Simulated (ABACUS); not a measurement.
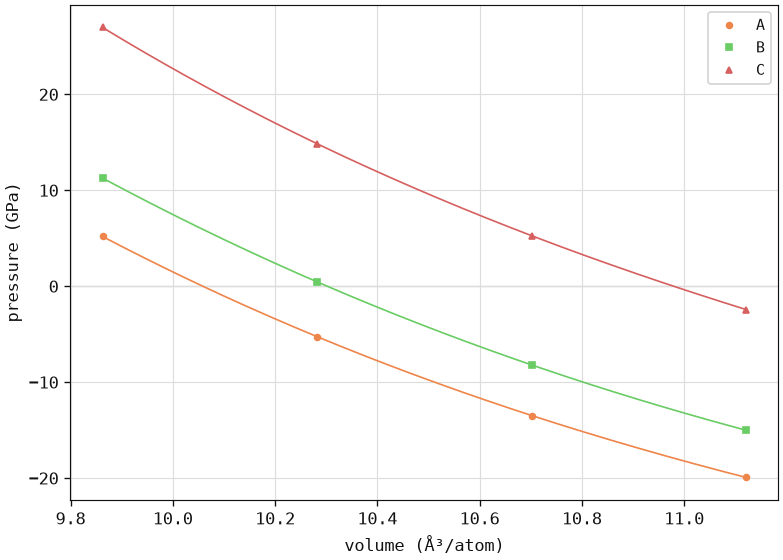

The picture above shows the pressure against volume, with one curve for each functional, for Ni (space group Fm-3m). The labels are replaced by letters. In alphabetical order the cases are: AM05; LDA-PW92; PBE.

Method: DFT in plane waves or numerical atomic orbitals with pseudopotentials, collinear spins; energies at scaled volumes of the given cell, shape and fractions fixed, counted from the fit's minimum, third-order Birch-Murnaghan fit (ABACUS 3.10.1). All runs: collinear spin.

- k mesh: 10×10×10
- occupations: Fermi–Dirac
- smearing width: 0.05 eV

### Which letter stands for which functional?

A: LDA-PW92; B: AM05; C: PBE.

Timing: 15 timed runs behind this needed 3.1 to 28 s of wall time each (median 7.1 s), on 4 MPI ranks of various AMD EPYC and Intel Xeon processors. The hosts were shared with other jobs, which can slow a run.
